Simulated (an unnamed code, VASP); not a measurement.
## Cross-check of CdO (Monteponite) between VASP and the unnamed code

Wanted: the spread between two codes on one cell, functional and k mesh.

Main program and level: unnamed code; plane waves, with VASP 6.6.1 beside it; zone-centre phonons at PBEsol.

### Step 1. Set-up

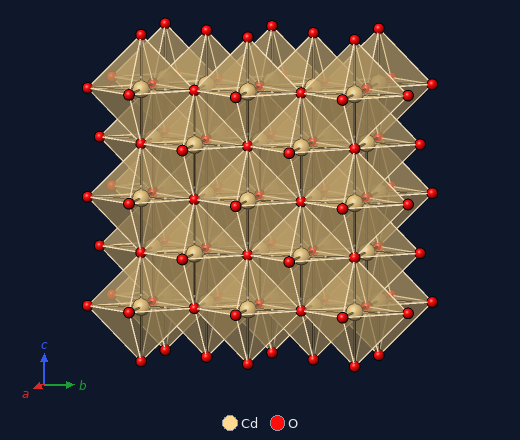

The starting structure, seen slightly off an axis (cadmium orange, oxygen red). 1×2×2 cells are drawn. This picture shows the conventional cell, with its axes. Some periodic images of atoms are drawn too.

### Step 2. The unnamed code: zone-centre phonons, PBEsol

The unnamed code runs on its default PAW (the set named soft_2) files.

Second derivatives magnify differences that forces hide, and they need a tight electronic threshold.

input.yaml

```yaml
crystal:
  lattice:
    - [0.0, 2.3529552791, 2.3529552791]
    - [2.3529552791, 0.0, 2.3529552791]
    - [2.3529552791, 2.3529552791, 0.0]
  atoms:
    - { symbol: Cd, position: [0.0, 0.0, 0.0] }
    - { symbol: O, position: [0.5, 0.5, 0.5] }
hamiltonian:
  xc: pbesol
  pseudopotentials: { kind: paw }
kpoints:
  mp_grid: { grid: [16, 16, 16] }
scf:
  occupations: { method: gaussian, width: 0.05 }
phonons:
  method: dfpt
  qpoints: [[0, 0, 0]]
```

Launch:

```bash
$ dft run input.yaml --threads 4 --pin off --max-ram 9216MiB --backend cpu --events-out ev --progress --plain --runs-dir out
```

Numbers of over 12 decimals in the logs are rounded to 6 here.

Log:

```text
Engine: dft, aarch64-unknown-linux-gnu
Pseudopotentials: kind: paw
Pseudopotential: Cd, paw, valence charge 20, recommended cutoff 420 eV (normal), Cd.paw
Pseudopotential: O, paw, valence charge 6, recommended cutoff 420 eV (normal), O.paw
Functional definition: PBEsol
  exchange = pbesol_x
  correlation = pbesol_c
Crystal: 2 atoms, lattice volume = 26.054 Å³
Basis set: ecut = 420 eV, 531 PW (Γ), exchange–correlation on 48×48×48 points (8 copies of the dense FFT grid, shifted against one another)
Bands: 17, of which v1, the nominal top of the filled ones, is band 13 counted from 1 (12 counted from 0)
Symmetry: 48 space group operations
k-points: 349 of 4096 (irreducible under 8 space group operations, time reversal used)
Non-local potential: Cd, projectors of the file, l = 0: 3, l = 1: 2, l = 2: 2, l = 3: 1
Non-local potential: O, projectors of the file, l = 0: 2, l = 1: 2, l = 2: 1
PAW form: soft (Blöchl's): semilocal exchange-correlation on the pseudo side does not see the compensation charge
PAW frozen core: Cd, regenerated for the run's functional, and the local potential with it (the file was generated under x = pbe(κ = 0.804, μ = 0.219515), c = pbe(β = 0.066725))
PAW frozen core: O, regenerated for the run's functional, and the local potential with it (the file was generated under x = pbe(κ = 0.804, μ = 0.219515), c = pbe(β = 0.066725))
PAW one-centre angular grid: Cd, 590 points (default); XC on 64 Gauss nodes
PAW one-centre angular grid: O, 110 points (default); XC on 64 Gauss nodes
Initial density: superposition of atomic densities (neutral atoms: chi_scale 0, normalization atom), corrected by the library's trained network
Initial wavefunctions: pseudopotential atomic-orbital guess
Functional: x = pbesol(κ = 0.804, μ = 0.123457), c = pbesol(β = 0.046)
SCF iter   1: F=—  HF=-8744.498239 eV  |F-HF|=—  |Δ(HF+E_count)|=         —  Δρ=1.63e-2  dr2=5.93e-2  ethr=1.77e-3  ⟨swp⟩=5.2  Hψ=26847  notcnv=0
preconditioner: auto → none  [insulator: Δε(μ)=0.096 eV  Ē_g=15.207 eV  σ=0.050 eV  W_gap=0.65  n_scr=14 (ndim 8)  ℏωp=30.9 eV  f_vac=0.002  D(μ)=0.20/eV (n_scr^D=0)  ε∞_Penn≈5.1]
SCF iter   2: F=—  HF=-8744.484749 eV  |F-HF|=—  |Δ(HF+E_count)|=   1.35e-2  Δρ=5.26e-3  dr2=7.45e-3  ethr=2.28e-4  ⟨swp⟩=2.0  Hψ=10097  notcnv=0
SCF iter   3: F=—  HF=-8744.483116 eV  |F-HF|=—  |Δ(HF+E_count)|=   1.63e-3  Δρ=9.65e-4  dr2=1.44e-4  ethr=2.87e-5  ⟨swp⟩=2.0  Hψ=7939  notcnv=0
SCF iter   4: F=—  HF=-8744.483074 eV  |F-HF|=—  |Δ(HF+E_count)|=   4.15e-5  Δρ=2.94e-4  dr2=9.76e-6  ethr=5.54e-7  ⟨swp⟩=2.5  Hψ=10450  notcnv=0
SCF iter   5: F=—  HF=-8744.483054 eV  |F-HF|=—  |Δ(HF+E_count)|=   2.02e-5  Δρ=2.65e-5  dr2=1.52e-7  ethr=3.75e-8  ⟨swp⟩=2.3  Hψ=9243  notcnv=0
SCF iter   6: F=—  HF=-8744.483064 eV  |F-HF|=—  |Δ(HF+E_count)|=   9.62e-6  Δρ=2.40e-6  dr2=4.85e-10  ethr=5.83e-10  ⟨swp⟩=2.1  Hψ=9070  notcnv=0
SCF iter   7: F=-8744.483064 eV  HF=-8744.483064 eV  |F-HF|=3.64e-12  |Δ(HF+E_count)|=  3.20e-10  Δρ=1.15e-7  dr2=8.25e-13  ethr=1.00e-12  ⟨swp⟩=3.2  Hψ=25575  notcnv=0
SCF 1 converged in 7 iterations: F = -8744.483064 eV  dr2 = 8.25e-13
  greatest PAW one-centre occupation: 1.000 electrons in one spin orbital (limit 2), on the Cd atom at site 0 (counted from 0), in its partial waves of l = 0
DFPT response loops at Γ: preconditioner auto → Kerker (q_TF=auto, 2.727 Å⁻¹) (partly filled bands, converged f_vac=0.000); β = 1.00, the filter's whole step (`scf.mixing.beta` (0.50) is not read by the response loops under this deck's `scf.mixing.preconditioner`; to damp them name `kerker` or `kerker_dos`, under which they read `scf.mixing.beta`, and type it under 1.00, their step now; both keys bind the ground state too); Broyden in place of MSR1
SCF converged after 7 iterations
Free energy (F): -8744.483064 eV
Harris-Foulkes:  -8744.483064 eV  (|F-HF|=3.64e-12)
Internal energy: -8744.482847 eV  (E = F + TS)
E sigma→0 (E₀):  -8744.482955 eV
Entropy (-TS):   -0.000217 eV (-0.108 meV/atom)
Fermi energy:    12.477395 eV
--- Per-component energies (eV) ---
  E_band       = -356.704486
  E_kinetic    = 678.569931
  E_local      = -3042.603618  (includes V_loc(G=0)·N_el)
  E_nonlocal   = 87.204687
  E_hartree    = 1405.968770
  E_xc         = -247.706485
  E_vxc        = -313.767978  (∫ρ·V_xc dr)
  E_paw        = -4167.781926  (= ΣΔE_a)
  E_vpaw       = -578.047411  (= ΣTr[D̂ρ^β])
  E_aug_tail   = 0.002375  (compensation charges beyond the density's cutoff)
  E_ewald      = -3458.513829
  E_core_change = 0.377248  (= ΣΔE_core)
  E_smearing   = -0.000217  (= −TS)
  E_closure    = 0.000000  (closes the sum)
  Σ components = -8744.483064   (vs F -8744.483064, Δ=0.00e0)
--- Band table (eV; the first three rows and the last of 349) ---
  k-point 0: bands = [... 9 lower, 6.1021, 11.0739, 11.0739, 11.0739, 11.9274, 26.7483, 29.3073, 29.3073]
  k-point 1: bands = [... 9 lower, 6.0712, 10.5845, 11.1312, 11.1312, 12.4735, 26.3470, 28.7366, 28.9301]
  k-point 2: bands = [... 9 lower, 6.0138, 9.9158, 11.2910, 11.2910, 13.3169, 25.2217, 28.0887, 28.0887]
  k-point 348: bands = [... 9 lower, 6.7012, 9.4328, 9.4328, 10.5564, 18.3566, 21.2186, 21.2186, 23.0447]
--- Phonons (Γ-DFPT): 2 representative perturbations + reference, on 349 of 4096 k-points (Σ response iterations 8) ---
  k mesh reduced under 8 symmetry operations, with k and −k counted as one. Each operation leaves every solved perturbation unchanged. A smaller set is not used because it would not reduce the number of displacements times k-points to solve
  ASR residual: 5.712e-5 → 0.000e0 eV/Å²; symmetrization residual: 9.182e-7 eV/Å²
  ASR residual per site (eV/Å²): 1.31e-5 5.71e-5
  Γ frequencies (cm⁻¹): 0.00 0.00 0.00 244.32 244.32 244.32
  non-analytic LO–TO correction: not included (Born effective charges unavailable; polar crystals: no LO–TO splitting at Γ)
--- Phonons (arbitrary-q DFPT): 1 explicit q-point ---
  q = [0, 0, 0] (of the zone-centre solve; hermiticity 5.97e-7, symmetrization 1.57e-12): -0.00 0.00 0.00 244.32 244.32 244.32
  sum rule: each row above includes the acoustic sum rule's correction from the zone centre's row sums; it moved no ω² by more than (0.99 cm⁻¹)²
```

Elapsed: 11 s, on 4 threads of Arm Neoverse V1, shared host; peak memory 0.67 GiB; 42 s of CPU time.

In the SCF lines HF is the Harris–Foulkes energy and dr2 the Hartree energy of the density residual, in eV; the loop may stop once dr2 is under the threshold and the program's other checks hold. Hψ counts applications of the Hamiltonian.

### Step 3. VASP: zone-centre phonons, PBEsol

The same cell, functional, mesh and smearing now go to VASP, with its own data sets and cutoff.

Lines of VASP's logs that name or quote its potential files are left out.

INCAR

```
SYSTEM = CdO
PREC = Accurate
ENCUT = 560
EDIFF = 1E-08
NELM = 100
ISMEAR = 0
SIGMA = 0.05
LREAL = .FALSE.
ALGO = Normal
GGA = PS
NBANDS = 15
LORBIT = 11
LWAVE = .FALSE.
LCHARG = .FALSE.
KPAR = 4
IBRION = 8
ISIF = 2
```

POSCAR

```
CdO
1.0
    0.0000000000      2.3529552791      2.3529552791
    2.3529552791      0.0000000000      2.3529552791
    2.3529552791      2.3529552791      0.0000000000
Cd O
1 1
Direct
    0.0000000000      0.0000000000      0.0000000000
    0.5000000000      0.5000000000      0.5000000000
```

KPOINTS

```
Automatic mesh
0
Gamma
16 16 16
0 0 0
```

PAW data sets: Cd and O (PBE family, release 64).

Launch:

```bash
$ mpirun -np 4 vasp_std
```

Log:

```text
[banner, memory and clock lines left out]
running    4 mpi-ranks, on    1 nodes
 distrk:  each k-point on    1 cores,    4 groups
 distr:  one band on    1 cores,    1 groups

 POSCAR found type information on POSCAR CdO
 POSCAR found :  2 types and       2 ions
|                                                                             |
|               ----> ADVICE to this user running VASP <----                  |
|                                                                             |
|     You enforced a specific xc type in the INCAR file but a different       |
|     [... a line on the potential file left out ...]
|     I HOPE YOU KNOW WHAT YOU ARE DOING!                                     |
|                                                                             |

 LDA part: xc-table for (Slater+PW92), standard interpolation
 POSCAR, INCAR and KPOINTS ok, starting setup
 FFT: planning ... GRIDC
 FFT: planning ... GRID_SOFT
 FFT: planning ... GRID
 WAVECAR not read
 entering main loop
       N       E                     dE             d eps       ncg     rms          rms(c)
DAV:   1     0.117199585307E+03    0.11720E+03   -0.10990E+04  4621   0.130E+03
DAV:   2    -0.641334167921E+01   -0.12361E+03   -0.11328E+03  4868   0.305E+02
DAV:   3    -0.100659376472E+02   -0.36526E+01   -0.36440E+01  5099   0.577E+01
DAV:   4    -0.100753338949E+02   -0.93962E-02   -0.93960E-02  5316   0.286E+00
DAV:   5    -0.100753597902E+02   -0.25895E-04   -0.25895E-04  5358   0.137E-01    0.989E+00
DAV:   6    -0.857776677936E+01    0.14976E+01   -0.44347E+00  6014   0.382E+01    0.896E+00
DAV:   7    -0.852915590180E+01    0.48611E-01   -0.59376E-01  4504   0.783E+00    0.470E+00
DAV:   8    -0.850817426581E+01    0.20982E-01   -0.10937E-01  4504   0.300E+00    0.640E-01
DAV:   9    -0.850439287178E+01    0.37814E-02   -0.77823E-03  5050   0.915E-01    0.132E-01
DAV:  10    -0.850436210472E+01    0.30767E-04   -0.10438E-03  4602   0.323E-01    0.538E-02
DAV:  11    -0.850438643014E+01   -0.24325E-04   -0.51017E-05  5330   0.712E-02    0.132E-02
DAV:  12    -0.850438365619E+01    0.27740E-05   -0.75044E-06  5094   0.344E-02    0.340E-03
DAV:  13    -0.850438357175E+01    0.84439E-07   -0.36888E-07  5029   0.689E-03    0.121E-03
DAV:  14    -0.850438351113E+01    0.60614E-07   -0.65278E-08  5232   0.251E-03    0.451E-04
DAV:  15    -0.850438350873E+01    0.23997E-08   -0.18736E-09  2651   0.435E-04
   1 F= -.85043835E+01 E0= -.85042695E+01  d E =-.228102E-03
 Linear response reoptimize wavefunctions to high precision
DAV:   1    -0.850438350938E+01   -0.64801E-09   -0.20883E-10  2896   0.139E-04
DAV:   2    -0.850438350938E+01    0.18190E-11   -0.11232E-11  2532   0.308E-05
 Linear response DOF=           2
 Linear response progress:
  Degree of freedom:   1/  2
       N       E                     dE             d eps       ncg     rms          rms(c)
RMM:   1    -0.428352811521E+00   -0.42835E+00   -0.20396E-01 15981   0.349E+00
RMM:   2    -0.427117964824E+00    0.12348E-02   -0.33079E-03 15864   0.434E-01    0.937E-02
RMM:   3    -0.426484806354E+00    0.63316E-03   -0.10475E-04 17575   0.749E-02    0.478E-02
RMM:   4    -0.425872715171E+00    0.61209E-03   -0.60042E-05 17284   0.578E-02    0.105E-02
RMM:   5    -0.425744304817E+00    0.12841E-03   -0.86566E-07 16033   0.905E-03    0.250E-03
RMM:   6    -0.425749654523E+00   -0.53497E-05   -0.11910E-07 17199   0.256E-03    0.509E-04
RMM:   7    -0.425752907696E+00   -0.32532E-05   -0.13495E-09 17850   0.566E-04    0.131E-04
RMM:   8    -0.425752783907E+00    0.12379E-06   -0.61775E-10 18029   0.904E-05    0.667E-05
RMM:   9    -0.425752591810E+00    0.19210E-06    0.26149E-10 18097   0.440E-05    0.254E-05
RMM:  10    -0.425752417648E+00    0.17416E-06    0.29498E-10 17947   0.285E-05    0.792E-06
RMM:  11    -0.425752440538E+00   -0.22889E-07    0.51708E-10 17540   0.137E-05    0.337E-07
RMM:  12    -0.425752441380E+00   -0.84216E-09    0.13364E-09 11195   0.579E-06    0.154E-07
 first order change of Fermi-energy  -0.43258E-03
 force on displaced ion       1 direction 1 :  -3.491   0.000   0.000
 Linear response progress:
  Degree of freedom:   2/  2
       N       E                     dE             d eps       ncg     rms          rms(c)
RMM:   1    -0.358245999421E+00   -0.35825E+00    0.34163E-01 20527   0.357E+00
RMM:   2    -0.356521440331E+00    0.17246E-02   -0.20645E-03 15757   0.411E-01    0.912E-02
RMM:   3    -0.357333348184E+00   -0.81191E-03   -0.15323E-04 15738   0.868E-02    0.516E-02
RMM:   4    -0.358412410688E+00   -0.10791E-02   -0.15118E-04 15756   0.863E-02    0.129E-02
RMM:   5    -0.358392283907E+00    0.20127E-04   -0.33126E-06 17037   0.164E-02    0.214E-03
RMM:   6    -0.358387140553E+00    0.51434E-05   -0.36675E-08 17423   0.141E-03    0.137E-03
RMM:   7    -0.358383028265E+00    0.41123E-05   -0.66307E-09 17117   0.722E-04    0.126E-04
RMM:   8    -0.358382859347E+00    0.16892E-06   -0.84391E-10 17492   0.122E-04    0.506E-05
RMM:   9    -0.358382328365E+00    0.53098E-06    0.64447E-11 17530   0.715E-05    0.161E-05
RMM:  10    -0.358382166851E+00    0.16151E-06    0.95845E-11 16979   0.267E-05    0.648E-06
RMM:  11    -0.358382176586E+00   -0.97347E-08    0.52679E-11 14911   0.929E-06    0.589E-07
 first order change of Fermi-energy   0.17879E-02
 force on displaced ion       2 direction 1 :  -3.491   0.000   0.000
 Linear response finished
```

Parts of OUTCAR (step 3):

```text
ion  position               nearest neighbor table
   1  0.000  0.000  0.000-   2 2.35   2 2.35   2 2.35   2 2.35   2 2.35   2 2.35
   2  0.500  0.500  0.500-   1 2.35   1 2.35   1 2.35   1 2.35   1 2.35   1 2.35

  LATTYP: Found a face centered cubic cell.
 ALAT       =     4.7059105582

 Subroutine GETGRP returns: Found 48 space group operations
 (whereof 48 operations were pure point group operations)

The static configuration has the point symmetry O_h .

 Found    145 irreducible k-points:

   k-points           NKPTS =    145   k-points in BZ     NKDIM =    145   number of bands    NBANDS=     15

   dimension x,y,z NGX =    28 NGY =   28 NGZ =   28
   dimension x,y,z NGXF=    56 NGYF=   56 NGZF=   56

   ENCUT  =  560.0 eV  41.16 Ry    6.42 a.u.   6.42  6.42  6.42*2*pi/ulx,y,z

   NELECT =      18.0000    total number of electrons

 k-points in reciprocal lattice and weights: Automatic mesh
   0.00000000  0.00000000  0.00000000       0.000
   0.06250000  0.00000000  0.00000000       0.002
   0.12500000  0.00000000  0.00000000       0.002
   0.18750000  0.00000000  0.00000000       0.002
   0.25000000  0.00000000  0.00000000       0.002
   0.31250000  0.00000000  0.00000000       0.002
   0.37500000  0.00000000  0.00000000       0.002
   0.43750000  0.00000000  0.00000000       0.002
   0.50000000  0.00000000  0.00000000       0.001
[...]
-0.31250000  0.50000000  0.18750000       0.003
  -0.25000000  0.50000000  0.25000000       0.001

 average (electrostatic) potential at core
       1 -37.6199       2 -72.0603

  Total        0.0049327      0.0049327      0.0049327      0.0000000      0.0000000     -0.0000000
  in kB        0.3033355      0.3033355      0.3033355      0.0000000      0.0000000     -0.0000000
  external PRESSURE =       0.3033355 kB  Pullay stress =       0.0000000 kB

  energy-cutoff  :      560.00
  volume of cell :       26.05
      direct lattice vectors                 reciprocal lattice vectors
     0.000000000  2.352955279  2.352955279    -0.212498726  0.212498726  0.212498726
     2.352955279  0.000000000  2.352955279     0.212498726 -0.212498726  0.212498726
     2.352955279  2.352955279  0.000000000     0.212498726  0.212498726 -0.212498726

 POSITION                                       TOTAL-FORCE (eV/Angst)
 -----------------------------------------------------------------------------------
      0.00000      0.00000      0.00000         0.000000     -0.000000     -0.000000
      2.35296      2.35296      2.35296        -0.000000      0.000000      0.000000
 -----------------------------------------------------------------------------------
    total drift:                                0.000000      0.000000      0.000000

 Eigenvectors and eigenvalues of the dynamical matrix
 ----------------------------------------------------

   1 f  =    7.805037 THz    49.040495 2PiTHz  260.348014 cm-1    32.279025 meV
             X         Y         Z           dx          dy          dz
      0.000000  0.000000  0.000000     0.000000    0.352984    0.000000
      2.352955  2.352955  2.352955     0.000000   -0.935629    0.000000

   2 f  =    7.805037 THz    49.040495 2PiTHz  260.348014 cm-1    32.279025 meV
             X         Y         Z           dx          dy          dz
      0.000000  0.000000  0.000000    -0.352984    0.000000    0.000000
      2.352955  2.352955  2.352955     0.935629    0.000000    0.000000

   3 f  =    7.805037 THz    49.040495 2PiTHz  260.348014 cm-1    32.279025 meV
             X         Y         Z           dx          dy          dz
      0.000000  0.000000  0.000000     0.000000    0.000000   -0.352984
      2.352955  2.352955  2.352955     0.000000    0.000000    0.935629

   4 f/i=    0.000027 THz     0.000172 2PiTHz    0.000911 cm-1     0.000113 meV
             X         Y         Z           dx          dy          dz
      0.000000  0.000000  0.000000     0.000000   -0.935629    0.000000
      2.352955  2.352955  2.352955     0.000000   -0.352984    0.000000

   5 f/i=    0.000027 THz     0.000172 2PiTHz    0.000911 cm-1     0.000113 meV
             X         Y         Z           dx          dy          dz
      0.000000  0.000000  0.000000     0.935629    0.000000    0.000000
      2.352955  2.352955  2.352955     0.352984    0.000000    0.000000

   6 f/i=    0.000027 THz     0.000172 2PiTHz    0.000911 cm-1     0.000113 meV
             X         Y         Z           dx          dy          dz
      0.000000  0.000000  0.000000     0.000000    0.000000    0.935629
      2.352955  2.352955  2.352955     0.000000    0.000000    0.352984

 ELASTIC MODULI CONTR FROM IONIC RELAXATION (kBar)
 Direction    XX          YY          ZZ          XY          YZ          ZX
 --------------------------------------------------------------------------------
 XX           0.0000      0.0000      0.0000      0.0000      0.0000      0.0000
 YY           0.0000      0.0000      0.0000      0.0000      0.0000      0.0000
 ZZ           0.0000      0.0000      0.0000      0.0000      0.0000      0.0000
 XY           0.0000      0.0000      0.0000      0.0000      0.0000      0.0000
 YZ           0.0000      0.0000      0.0000      0.0000      0.0000      0.0000
 ZX           0.0000      0.0000      0.0000      0.0000      0.0000      0.0000
 --------------------------------------------------------------------------------
```

### Step 4. Differences

Known differences besides the PAW data sets themselves: the data sets hold 26 valence electrons in the unnamed code (default PAW (the set named soft_2) files) and 18 in VASP; the cutoff is 420 eV in the unnamed code and 560 eV in VASP; the unnamed code makes its cores anew for this functional, VASP keeps those of its PBE data sets; VASP leaves aspherical gradient terms in its spheres out (LASPH is not set), the unnamed code keeps them. Total energies have different zeros and are not compared.

Compared:

```tsv
quantity	unnamed code	VASP	difference
mode 4 to 6 (cm⁻¹)	244.3	260.3	-6.16 %
```

### Step 5. Looking for the cause

The difference is large enough to ask for its cause, so further runs change the set-up of one program at a time, as the table lists.

```tsv
run	difference in mode 4 to 6 (%)
as above	-6.2
cores kept as stored, as VASP does, whose cores stay as stored	-6.1
The unnamed code's all-electron LAPW method	-5.6
The unnamed code's larger PAW set (cutoff 900 eV)	-5.6
norm-conserving potentials (cutoff 1388 eV)	-5.5
```

Wall times of the further runs, in the table's order: the unnamed code 11 s, the unnamed code 65 s, the unnamed code 31 s and the unnamed code 61 s, on 4 threads of Arm Neoverse V1, shared host.

### Step 6. Outcome

| Property | Result |
| --- | --- |
| difference in mode 4 to 6 (zone-centre phonons, PBEsol) | -6.2 % |

**Reading.** The difference in mode 4 to 6 is -6.2 % (zone-centre phonons, PBEsol), beyond the 3 % picked in this series as the mark of a large difference. For zone-centre phonons, PBEsol: no further run halves the difference in mode 4 to 6; only the unnamed code's side was varied, and the unnamed code's runs with other potentials lie closer to each other than to VASP, which for this quantity points to VASP's side; this was not tested here. The all-electron run, which needs no data set, lies 5.6 % from VASP and 0.55 % from the unnamed code's PAW result, so it sides with the unnamed code. How closely two codes agree says nothing of how well the functional describes the real material.

[Lines on the potential files, build, host, timing and source positions are cut from VASP's logs without a mark.]

[Logs are printed without paths, hosts, clocks, repeated set-up lines and the standing remarks that a program may print on its own settings, such as how far it seeks lower states.]

[Hosts, paths, dates, database ids (printed as entryN), source tags and the programs' standing remarks are cut or masked in the printed files.]
